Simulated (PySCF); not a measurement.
# TiOF2 (SMILES [O]=[Ti]([F])[F]): CAM-B3LYP/cc-pVDZ

What is the vertical ionisation energy of TiOF2 at CAM-B3LYP/cc-pVDZ? Input form: a Python script.

Program for the calculation: PySCF 2.14.0.

6 further runs of the same task are left out: 2 that didn't finish, 4 set aside as unsound or not needed.

## (1) The molecule

TiOF2: 4 atoms, total charge 0, spin state singlet. SMILES: `[O]=[Ti]([F])[F]`. Geometry: a GFN2-xTB relaxation, a rough one for these elements and not checked as a minimum.

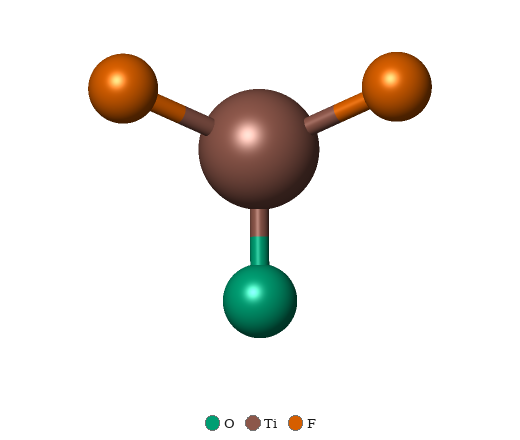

Viewed from a chosen angle; oxygen teal, titanium brown, fluorine orange.

## (2) A single-point energy at CAM-B3LYP/cc-pVDZ

calc.py

```python
from pyscf import gto, dft

molecule = gto.Mole()
molecule.atom = [
    ('O', (0.126060, 0.507440, 1.465250)),
    ('Ti', (-0.303530, -0.166110, 0.083020)),
    ('F', (0.833410, -1.354510, -0.428040)),
    ('F', (-0.655940, 1.013190, -1.120230)),
]
molecule.max_memory = 1860
molecule.spin = 0
molecule.charge = 0
molecule.verbose = 4
molecule.basis = 'cc-pvdz'
molecule.build()

mf = dft.RKS(molecule)
mf.xc = 'cam-b3lyp'
mf.conv_tol = 1e-10
mf.grids.level = 5
mf.kernel()
if not mf.converged:
    mf = mf.newton().run(mf.mo_coeff, mf.mo_occ)

e_tot = mf.e_tot
print('E = %.10f Eh' % e_tot)
```

Command:

```console
OMP_NUM_THREADS=1 python calc.py
```

Log:

```text
PySCF version 2.14.0

[INPUT] num. atoms = 4
[INPUT] num. electrons = 48
[INPUT] charge = 0
[INPUT] spin (= nelec alpha-beta = 2S) = 0
[INPUT] symmetry False subgroup None
[INPUT] Mole.unit = angstrom
[INPUT] Symbol           X                Y                Z      unit          X                Y                Z       unit  Magmom
[INPUT]  1 O      0.126060000000   0.507440000000   1.465250000000 AA    0.238218875263   0.958922624649   2.768921204019 Bohr   0.0
[INPUT]  2 Ti    -0.303530000000  -0.166110000000   0.083020000000 AA   -0.573588570589  -0.313902406552   0.156885062861 Bohr   0.0
[INPUT]  3 F      0.833410000000  -1.354510000000  -0.428040000000 AA    1.574916649474  -2.559652932985  -0.808878370359 Bohr   0.0
[INPUT]  4 F     -0.655940000000   1.013190000000  -1.120230000000 AA   -1.239546954147   1.914651612148  -2.116927896522 Bohr   0.0

nuclear repulsion = 222.651612174616
number of shells = 22
number of NR pGTOs = 200
number of NR cGTOs = 85
basis = cc-pvdz
ecp = {}

******** <class 'pyscf.dft.rks.RKS'> ********
method = RKS
initial guess = minao
damping factor = 0
level_shift factor = 0
DIIS = <class 'pyscf.scf.diis.CDIIS'>
diis_start_cycle = 1
diis_space = 8
diis_damp = 0
SCF conv_tol = 1e-10
SCF conv_tol_grad = None
SCF max_cycles = 50
direct_scf = True
direct_scf_tol = 1e-13
XC library pyscf.dft.libxc version 7.0.0
    S. Lehtola, C. Steigemann, M. J.T. Oliveira, and M. A.L. Marques.,  SoftwareX 7, 1–5 (2018)
XC functionals = cam-b3lyp
    T. Yanai, D. P. Tew, and N. C. Handy.,  Chem. Phys. Lett. 393, 51 (2004)
radial grids:
    Treutler-Ahlrichs [JCP 102, 346 (1995); DOI:10.1063/1.469408] (M4) radial grids

becke partition: Becke, JCP 88, 2547 (1988); DOI:10.1063/1.454033
pruning grids: <function nwchem_prune>
grids dens level: 5
symmetrized grids: False
atomic radii adjust function: <function treutler_atomic_radii_adjust>
small_rho_cutoff = 0
Set gradient conv threshold to 1e-05
Initial guess from minao.
tot grids = 176016
init E= -1124.26412328403
  HOMO = -0.500932944172071  LUMO = -0.152763105213163  gap/eV = 9.47418
cycle= 1 E= -1123.97477587352  delta_E= 0.289  |g|= 1.61  |ddm|= 5.21
  HOMO = -0.30322461461727  LUMO = -0.266670843906484  gap/eV = 0.99468
cycle= 2 E= -1112.49675339049  delta_E= 11.5  |g|= 7.61  |ddm|= 14.6
  HOMO = -0.292536704903342  LUMO = -0.0978609788124372  gap/eV = 5.29740
cycle= 3 E= -1124.41593572848  delta_E= -11.9  |g|= 0.912  |ddm|= 14.4
  HOMO = -0.39271656084799  LUMO = -0.125651062864605  gap/eV = 7.26722
cycle= 4 E= -1124.50800792682  delta_E= -0.0921  |g|= 0.457  |ddm|= 2.68
  HOMO = -0.40027219044168  LUMO = -0.10830959144679  gap/eV = 7.94471
cycle= 5 E= -1124.53734029674  delta_E= -0.0293  |g|= 0.218  |ddm|= 0.74
  HOMO = -0.390160765586113  LUMO = -0.0929927257526275  gap/eV = 8.08635
cycle= 6 E= -1124.54226327823  delta_E= -0.00492  |g|= 0.145  |ddm|= 0.649
  HOMO = -0.400194196228906  LUMO = -0.0891045334071618  gap/eV = 8.46518
cycle= 7 E= -1124.54610910154  delta_E= -0.00385  |g|= 0.0048  |ddm|= 0.175
  HOMO = -0.400292063814924  LUMO = -0.0889851203857805  gap/eV = 8.47109
cycle= 8 E= -1124.54611488505  delta_E= -5.78e-06  |g|= 0.00117  |ddm|= 0.0103
  HOMO = -0.400293971004968  LUMO = -0.0889743318974023  gap/eV = 8.47144
cycle= 9 E= -1124.54611568167  delta_E= -7.97e-07  |g|= 0.000519  |ddm|= 0.0029
  HOMO = -0.400285955823866  LUMO = -0.088997412186842  gap/eV = 8.47059
cycle= 10 E= -1124.54611584631  delta_E= -1.65e-07  |g|= 0.000427  |ddm|= 0.00168
  HOMO = -0.400297962507424  LUMO = -0.0889871628490742  gap/eV = 8.47120
cycle= 11 E= -1124.54611590459  delta_E= -5.83e-08  |g|= 7.58e-05  |ddm|= 0.000811
  HOMO = -0.400299248523487  LUMO = -0.0889857435565586  gap/eV = 8.47127
cycle= 12 E= -1124.54611591046  delta_E= -5.87e-09  |g|= 2.34e-05  |ddm|= 0.000397
  HOMO = -0.400298635762328  LUMO = -0.0889871728562346  gap/eV = 8.47122
cycle= 13 E= -1124.54611591102  delta_E= -5.55e-10  |g|= 7.21e-06  |ddm|= 9.51e-05
  HOMO = -0.400297115111721  LUMO = -0.0889861717961118  gap/eV = 8.47120
cycle= 14 E= -1124.54611591108  delta_E= -5.84e-11  |g|= 2.99e-06  |ddm|= 4.87e-05
  HOMO = -0.400297776196024  LUMO = -0.0889870313301735  gap/eV = 8.47120
Extra cycle  E= -1124.54611591109  delta_E= -8.19e-12  |g|= 3.54e-06  |ddm|= 4.67e-05
converged SCF energy = -1124.54611591109
E = -1124.5461159111 Eh
```

It took 35 s on 1 thread of AMD EPYC 9R45 (Zen 5), shared host; peak memory 0.43 GiB.

## (3) The doublet cation, same level

calc.py

```python
from pyscf import gto, dft

mol = gto.Mole()
mol.atom = '''
O      0.238219     0.958923     2.768921
Ti    -0.573589    -0.313902     0.156885
F      1.574917    -2.559653    -0.808878
F     -1.239547     1.914652    -2.116928
'''
mol.spin = 1
mol.max_memory = 1860
mol.basis = 'cc-pvdz'
mol.charge = 1
mol.unit = 'bohr'
mol.verbose = 3
mol.build()

calc0 = dft.UKS(mol)
calc0.xc = 'cam-b3lyp'
calc0.conv_tol = 1e-10
calc0.grids.level = 5
calc0.kernel()
if not calc0.converged:
    calc0 = calc0.newton().run(calc0.mo_coeff, calc0.mo_occ)

etot = calc0.e_tot
print('E(%s) = %.9f' % ('CAM-B3LYP', etot))
```

Command:

```console
OMP_NUM_THREADS=1 python calc.py
```

Log:

```text
WARN: HOMO -0.500932948048577 >= LUMO -0.500932948048579

WARN: HOMO -0.595923126552819 >= LUMO -0.595221184457426

converged SCF energy = -1124.08977855993  <S^2> = 0.75824848  2S+1 = 2.0082315
E(CAM-B3LYP) = -1124.089778560
```

Wall time 96 s (1 thread of AMD EPYC 9R45 (Zen 5), shared host); peak memory 0.44 GiB.

## (4) Summary of results

At CAM-B3LYP/cc-pVDZ:

| quantity | value |
| --- | --- |
| singlet TiOF2: total energy | -1124.54612 Eh |
| singlet TiOF2: dipole moment | 4.02 D |
| singlet TiOF2: HOMO energy | -10.89 eV |
| singlet TiOF2: LUMO energy | -2.42 eV |
| singlet TiOF2: HOMO–LUMO gap | 8.47 eV |
| doublet cation: total energy | -1124.08978 Eh |
| doublet cation: HOMO energy (highest over α and β) | -19.56 eV |
| doublet cation: LUMO energy (lowest over α and β) | -13.69 eV |
| doublet cation: ⟨S²⟩ | 0.758 |
| vertical ionisation energy (to the doublet cation) | 12.418 eV |

The vertical ionisation energy comes to 12.42 eV (1198 kJ/mol). The negative HOMO energy of the first species, 10.89 eV, lies 1.52 eV below that difference. Mulliken charges (singlet TiOF2) run from -0.29 on F3 to +0.85 on Ti2; they depend strongly on the basis.
